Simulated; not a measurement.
# Relaxation around an F vacancy in ZnF₂

An F vacancy in ZnF₂, a crystal with space group P4₂/mnm: charge state −1, in a supercell of 71 atoms. The atoms were relaxed with PBEsol.

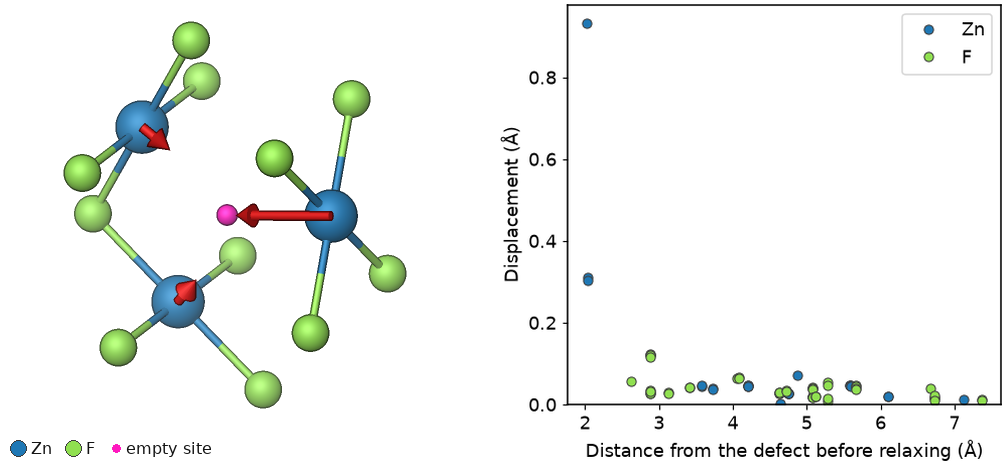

Left: the surroundings of the defect before relaxing, with arrows 2 times as long as the displacements. Right: how far each atom moves.

The nearest neighbours of the empty site are three Zn. Their distance from it shrinks from 2.04 to 1.52 Å on average. They don't all do so alike: afterwards they lie between 1.10 and 1.74 Å away. The largest displacement is 0.93 Å; beyond 4.7 Å, half the shortest distance between a defect and its periodic image, no atom moves by more than 0.08 Å.

The run (relaxation of atoms, PBEsol, Zn24F47, 71 atoms, charge -1, k-mesh 1×1×1, cutoff 420 eV) took 2.6 min on 4 threads of Arm Neoverse V1, shared host.
